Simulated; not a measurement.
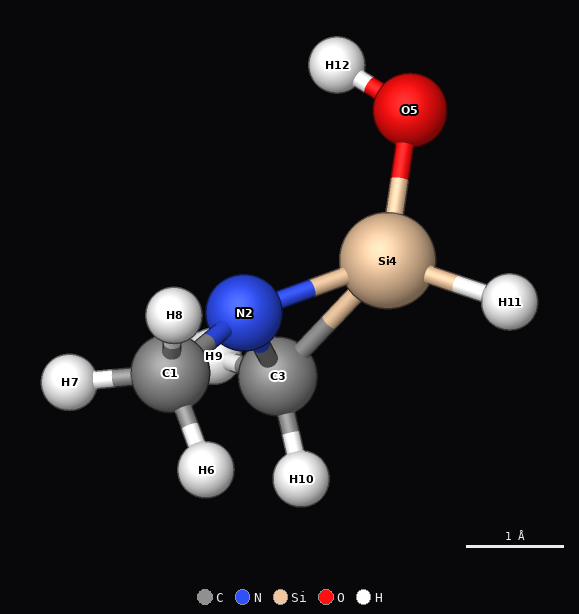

The starting structure (ball-and-stick view, seen at a tilt; atoms are numbered from 1 in the order of the input).

**Run report: C₂H₇NOSi, molecular dynamics (part 1 of 2)**

C₂H₇NOSi, SMILES CN1C[SiH]1O, computed with RKS PBE/6-31G*.

The geometry comes from this level: PBE0-D4/def2-TZVP. Figures and captions count atoms from 1; the log counts them from 0 in places.

Output:
```
Functional definition: PBE
  name "PBE"
  cite "Perdew, Burke & Ernzerhof, Phys. Rev. Lett. 77, 3865 (1996) doi:10.1103/PhysRevLett.77.3865"
  parent pbe
  parameter kappa = 0.804
  parameter beta = 0.06672455060314922
  exchange = pbe_x(kappa = kappa, mu = beta*pi^2/3)
  correlation = pbe_c(beta = beta)
1163 factors; their error is unknown
mean field evaluation 1: about -13577.0725 eV, gradient 8.1e1 eV
mean field evaluation 2: about -13535.1301 eV, gradient 1.5e2 eV
mean field evaluation 4: about -13590.7632 eV, gradient 1.4e1 eV
mean field evaluation 8: about -13591.1005 eV, gradient 1.0e-1 eV
mean field evaluation 16: about -13591.0077 eV, gradient 5.6e-4 eV
mean field -13591.00774424 eV, -499.4603222850 hartree, gradient 4.5e-5 eV, S^2 0.000000; 0 other end points of the search recorded, 0 dependent functions left out
the calculation of the forces begins
reference -13591.00777589 eV, -499.4603234480 hartree; 24, 24 occupied and 69, 69 virtual orbitals, 1163 factors
md step     0: t =     0.00 fs  T =   275.0 K  F+E_penalty+E_count = -13591.00774424 eV  E_kin = 0.426558 eV  (29 SCF iters)
these checks for a lower state are left out or cut short: starts, cluster_reference, orbital_swaps, neighbouring_geometries, increment
1163 factors; their error is unknown
mean field -13590.96729724 eV, -499.4588358851 hartree, gradient 1.1e-5 eV, S^2 0.000000; 0 other end points of the search recorded, 0 dependent functions left out
[... from here on the field's lines of each further geometry are left out, up to the last ...]
md step     1: t =     1.00 fs  T =   267.9 K  F+E_penalty+E_count = -13590.96729724 eV  E_kin = 0.415594 eV  (31 SCF iters)
md step     2: t =     2.00 fs  T =   215.5 K  F+E_penalty+E_count = -13590.88654903 eV  E_kin = 0.334243 eV  (31 SCF iters)
md step     3: t =     3.00 fs  T =   185.8 K  F+E_penalty+E_count = -13590.81667084 eV  E_kin = 0.288173 eV  (32 SCF iters)
md step     4: t =     4.00 fs  T =   168.1 K  F+E_penalty+E_count = -13590.77208663 eV  E_kin = 0.260795 eV  (32 SCF iters)
md step     5: t =     5.00 fs  T =   159.0 K  F+E_penalty+E_count = -13590.74825663 eV  E_kin = 0.246686 eV  (32 SCF iters)
md step     6: t =     6.00 fs  T =   140.8 K  F+E_penalty+E_count = -13590.74725367 eV  E_kin = 0.218393 eV  (31 SCF iters)
md step     7: t =     7.00 fs  T =   157.5 K  F+E_penalty+E_count = -13590.76655172 eV  E_kin = 0.244348 eV  (33 SCF iters)
md step     8: t =     8.00 fs  T =   175.9 K  F+E_penalty+E_count = -13590.78845660 eV  E_kin = 0.272870 eV  (33 SCF iters)
md step     9: t =     9.00 fs  T =   182.7 K  F+E_penalty+E_count = -13590.81643787 eV  E_kin = 0.283374 eV  (33 SCF iters)
md step    10: t =    10.00 fs  T =   214.0 K  F+E_penalty+E_count = -13590.86707371 eV  E_kin = 0.331912 eV  (32 SCF iters)
md step    11: t =    11.00 fs  T =   244.2 K  F+E_penalty+E_count = -13590.90590798 eV  E_kin = 0.378836 eV  (33 SCF iters)
md step    12: t =    12.00 fs  T =   236.5 K  F+E_penalty+E_count = -13590.89091185 eV  E_kin = 0.366784 eV  (32 SCF iters)
md step    13: t =    13.00 fs  T =   210.7 K  F+E_penalty+E_count = -13590.84890681 eV  E_kin = 0.326872 eV  (32 SCF iters)
md step    14: t =    14.00 fs  T =   215.2 K  F+E_penalty+E_count = -13590.81870364 eV  E_kin = 0.333875 eV  (33 SCF iters)
md step    15: t =    15.00 fs  T =   221.8 K  F+E_penalty+E_count = -13590.79893848 eV  E_kin = 0.344004 eV  (32 SCF iters)
md step    16: t =    16.00 fs  T =   193.3 K  F+E_penalty+E_count = -13590.76959913 eV  E_kin = 0.299784 eV  (32 SCF iters)
md step    17: t =    17.00 fs  T =   171.2 K  F+E_penalty+E_count = -13590.74134899 eV  E_kin = 0.265585 eV  (31 SCF iters)
md step    18: t =    18.00 fs  T =   177.9 K  F+E_penalty+E_count = -13590.73125595 eV  E_kin = 0.275914 eV  (31 SCF iters)
md step    19: t =    19.00 fs  T =   176.6 K  F+E_penalty+E_count = -13590.73236680 eV  E_kin = 0.273930 eV  (33 SCF iters)
the calculation of the forces begins
reference -13590.73277585 eV, -499.4502173828 hartree; 24, 24 occupied and 69, 69 virtual orbitals, 1163 factors
1163 factors; their error is unknown
mean field evaluation 192: about -13590.8236 eV, gradient 1.4e-1 eV
mean field -13590.73274420 eV, -499.4502162198 hartree, gradient 3.8e-5 eV, S^2 0.000000; 1 other end points of the search recorded, 0 dependent functions left out
the calculation of the forces begins
reference -13590.73277585 eV, -499.4502173828 hartree; 24, 24 occupied and 69, 69 virtual orbitals, 1163 factors
md step    20: t =    20.00 fs  T =   190.3 K  F+E_penalty+E_count = -13590.73274420 eV  E_kin = 0.295145 eV  (29 SCF iters)
```

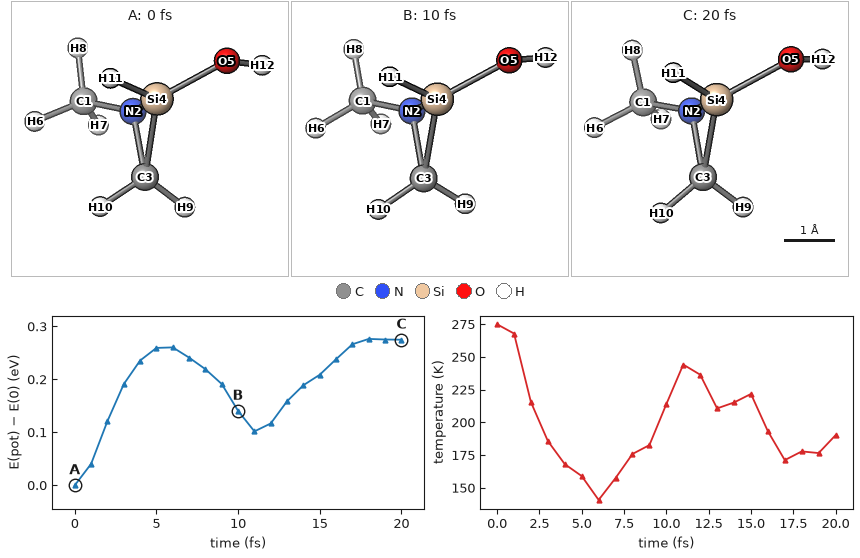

Frames of the molecular dynamics (ball-and-stick, seen at a tilt) above the curves, on which the letters mark them. The trajectory kept here has 21 frames over 20 fs. The temperature starts at 275 K, ranges from 141 to 275 K and averages 205 K over the second half. The potential energy ends 0.275 eV above its first value. After an unweighted best fit of the last frame on the first, the root-mean-square displacement is 0.13 Å.

```
Total energy: -13590.73277585 eV, -499.4502173828 hartree
Atom 0 at    -1.799767    -0.028952    -0.225477 Å, force     1.140475    -0.700382     0.955977 eV/Å
Atom 1 at    -0.339066     0.119990    -0.151279 Å, force    -0.124823    -0.952444    -0.348312 eV/Å
Atom 2 at     0.588777    -1.016429    -0.447955 Å, force     0.172190    -0.770927     1.207778 eV/Å
Atom 3 at     1.128340     0.302660     0.744669 Å, force     0.394497     1.175564     0.478425 eV/Å
Atom 4 at     2.139967     1.666184     0.438587 Å, force    -0.740135    -0.813282     0.115538 eV/Å
Atom 5 at    -2.144708    -0.971062     0.283066 Å, force     0.226450     0.168903    -0.430907 eV/Å
Atom 6 at    -2.216314     0.006003    -1.248022 Å, force     0.115702     0.207764     0.043050 eV/Å
Atom 7 at    -2.121803     0.755569     0.429340 Å, force    -1.089777     1.002356     0.135675 eV/Å
Atom 8 at     0.986047    -1.094734    -1.429464 Å, force     0.470656     0.230582    -1.538219 eV/Å
Atom 9 at     0.373836    -2.077880    -0.116184 Å, force    -0.315487     0.800627     0.262495 eV/Å
Atom 10 at     1.304227     0.169084     2.290522 Å, force    -0.215188    -0.081694    -1.058862 eV/Å
Atom 11 at     1.999421     2.091116    -0.436626 Å, force    -0.034559    -0.267066     0.177364 eV/Å
Dipole moment:    -0.236754    -0.063748    -0.187195 e Å
```

Trajectory as extended XYZ (Å, eV, eV/Å), 17 of the 21 frames kept, from step=0 to step=20:
```
12
Properties=species:S:1:pos:R:3:forces:R:3 step=0 time_fs=0.0 energy=-13591.00774 temperature=275.0
C    -1.7218    0.0239   -0.1752   -0.0477   0.0225  -0.0173
N    -0.2966    0.1336   -0.1743   -0.4166   0.1583  -0.3544
C     0.6190   -1.0113   -0.4470    0.0057  -0.2429  -0.1474
Si    1.1128    0.3145    0.7136    0.1719  -0.2408   0.5415
O     2.1243    1.5686    0.4443    0.7018   0.5795   0.7063
H    -2.0757   -0.8266    0.4251   -0.1544  -0.3077   0.2076
H    -2.1068   -0.1058   -1.1933   -0.1595  -0.0525  -0.3555
H    -2.1640    0.9344    0.2357   -0.1583   0.3119   0.1459
H     0.9596   -1.1032   -1.4796    0.1319  -0.0675  -0.3844
H     0.3017   -1.9752   -0.0335   -0.1103  -0.3889   0.1255
H     1.1823    0.0734    2.1675    0.0537  -0.0233   0.2939
H     2.1423    1.9186   -0.4490   -0.0182   0.2514  -0.7620
12
Properties=species:S:1:pos:R:3:forces:R:3 step=1 time_fs=1.0 energy=-13590.96730 temperature=267.9
C    -1.7250    0.0203   -0.1731   -0.1943   0.8476  -0.3461
N    -0.2977    0.1302   -0.1725   -0.4248   0.3893  -0.2318
C     0.6204   -1.0150   -0.4445    0.2605   0.4526  -0.9224
Si    1.1159    0.3160    0.7123   -0.0010  -0.3615   0.9620
O     2.1236    1.5711    0.4423    0.7318   0.4677   1.0179
H    -2.0661   -0.8373    0.3933   -0.3705  -0.6447   0.5996
H    -2.1143   -0.1012   -1.1925   -0.0618  -0.0798  -0.3914
H    -2.2072    0.9449    0.2199    0.2717  -0.2859   0.0811
H     0.9700   -1.0716   -1.4976   -0.0730  -0.2314   0.2377
H     0.2886   -1.9538   -0.0324   -0.1796  -0.9921   0.2150
H     1.1726    0.0611    2.1927    0.0760   0.0926  -0.1973
H     2.1486    1.9386   -0.4377   -0.0350   0.3456  -1.0243
12
Properties=species:S:1:pos:R:3:forces:R:3 step=2 time_fs=2.0 energy=-13590.88655 temperature=215.5
C    -1.7285    0.0175   -0.1714   -0.4017   1.3312  -0.6375
N    -0.2992    0.1279   -0.1710   -0.4214   0.5632  -0.1150
C     0.6215   -1.0194   -0.4434    0.4298   1.0528  -1.4586
Si    1.1190    0.3168    0.7117   -0.1785  -0.4614   1.2471
O     2.1232    1.5740    0.4415    0.7764   0.6140   0.6987
H    -2.0599   -0.8524    0.3687   -0.4895  -0.7630   0.7877
H    -2.1222   -0.0945   -1.1953    0.0580  -0.1164  -0.3296
H    -2.2491    0.9524    0.2030    0.6479  -0.7358   0.0881
H     0.9779   -1.0407   -1.5132   -0.2297  -0.4223   0.7078
H     0.2742   -1.9398   -0.0315   -0.2177  -1.4079   0.2467
H     1.1618    0.0519    2.2164    0.1063   0.1874  -0.5914
H     2.1552    1.9631   -0.4370   -0.0800   0.1580  -0.6439
12
Properties=species:S:1:pos:R:3:forces:R:3 step=4 time_fs=4.0 energy=-13590.77209 temperature=168.1
C    -1.7372    0.0136   -0.1690   -0.7890   0.8076  -1.1832
N    -0.3019    0.1248   -0.1685   -0.4904   0.7096   0.0604
C     0.6230   -1.0264   -0.4444    0.2078   0.9895  -1.3844
Si    1.1240    0.3165    0.7138   -0.3884  -0.5044   1.3614
O     2.1231    1.5824    0.4423    0.8266   1.1459  -0.4860
H    -2.0593   -0.9023    0.3401   -0.3718  -0.1011   0.5133
H    -2.1335   -0.0808   -1.2161    0.3468  -0.2124   0.1406
H    -2.3133    0.9458    0.1616    1.0032  -0.9488   0.3592
H     0.9931   -0.9972   -1.5224   -0.3747  -0.7028   1.0081
H     0.2469   -1.9538   -0.0289    0.0892  -0.9152  -0.1234
H     1.1460    0.0373    2.2434    0.1634   0.2982  -0.9597
H     2.1680    2.0193   -0.4478   -0.2227  -0.5662   0.6937
12
Properties=species:S:1:pos:R:3:forces:R:3 step=5 time_fs=5.0 energy=-13590.74826 temperature=159.0
C    -1.7417    0.0128   -0.1698   -0.8329  -0.0399  -1.4202
N    -0.3032    0.1236   -0.1673   -0.5279   0.7154   0.1297
C     0.6240   -1.0277   -0.4464   -0.1228   0.5317  -0.9050
Si    1.1262    0.3162    0.7163   -0.4358  -0.4646   1.2626
O     2.1234    1.5879    0.4428    0.7857   1.1874  -0.6452
H    -2.0634   -0.9330    0.3338   -0.2084   0.4892   0.2009
H    -2.1349   -0.0771   -1.2330    0.4677  -0.2483   0.4571
H    -2.3307    0.9295    0.1433    0.9381  -0.7083   0.5565
H     0.9960   -0.9845   -1.5155   -0.3333  -0.7623   0.8259
H     0.2361   -1.9757   -0.0298    0.3504  -0.2804  -0.3962
H     1.1419    0.0335    2.2472    0.1834   0.3175  -0.9865
H     2.1694    2.0447   -0.4444   -0.2643  -0.7372   0.9203
12
Properties=species:S:1:pos:R:3:forces:R:3 step=6 time_fs=6.0 energy=-13590.74725 temperature=140.8
C    -1.7475    0.0122   -0.1715   -0.6154  -0.9197  -1.5382
N    -0.3054    0.1231   -0.1661   -0.5061   0.6734   0.1858
C     0.6248   -1.0294   -0.4494   -0.4789   0.1762  -0.2640
Si    1.1278    0.3157    0.7194   -0.4722  -0.3823   1.0312
O     2.1241    1.5937    0.4429    0.6827   0.9480  -0.3404
H    -2.0683   -0.9596    0.3281   -0.0820   0.9507  -0.0381
H    -2.1316   -0.0743   -1.2437    0.4860  -0.2778   0.5792
H    -2.3388    0.9080    0.1320    0.7195  -0.2922   0.7624
H     0.9946   -0.9799   -1.5025   -0.2061  -0.7604   0.4231
H     0.2288   -1.9974   -0.0341    0.5405   0.2322  -0.5730
H     1.1393    0.0363    2.2433    0.1985   0.2993  -0.8934
H     2.1678    2.0629   -0.4303   -0.2664  -0.6473   0.6656
12
Properties=species:S:1:pos:R:3:forces:R:3 step=8 time_fs=8.0 energy=-13590.78846 temperature=175.9
C    -1.7596    0.0099   -0.1786    0.2425  -2.0715  -1.4271
N    -0.3123    0.1237   -0.1633   -0.2068   0.4551   0.2743
C     0.6245   -1.0342   -0.4550   -0.9553   0.1520   0.9980
Si    1.1312    0.3134    0.7259   -0.5720  -0.0779   0.0772
O     2.1257    1.6068    0.4425    0.3855  -0.1802   1.2137
H    -2.0744   -0.9835    0.3060   -0.0306   1.1592  -0.1176
H    -2.1151   -0.0747   -1.2445    0.2735  -0.2390   0.2552
H    -2.3344    0.8670    0.1396    0.0999   0.6130   1.0442
H     0.9798   -0.9882   -1.4715    0.2359  -0.6012  -0.7726
H     0.2413   -2.0235   -0.0616    0.5041   0.4832  -0.4803
H     1.1329    0.0559    2.2083    0.2323   0.1580  -0.2435
H     2.1591    2.0836   -0.3866   -0.2090   0.1492  -0.8214
```

Run time: the run behind this (12 atoms in its input) needed 10 s on 4 threads of Intel Xeon 6985P-C. Launch command: `dft run in.yaml --threads 4 --pin off --events-out ev --progress --plain --max-ram 10444MiB`. The host was shared, so the time is rough. The program was a development build.
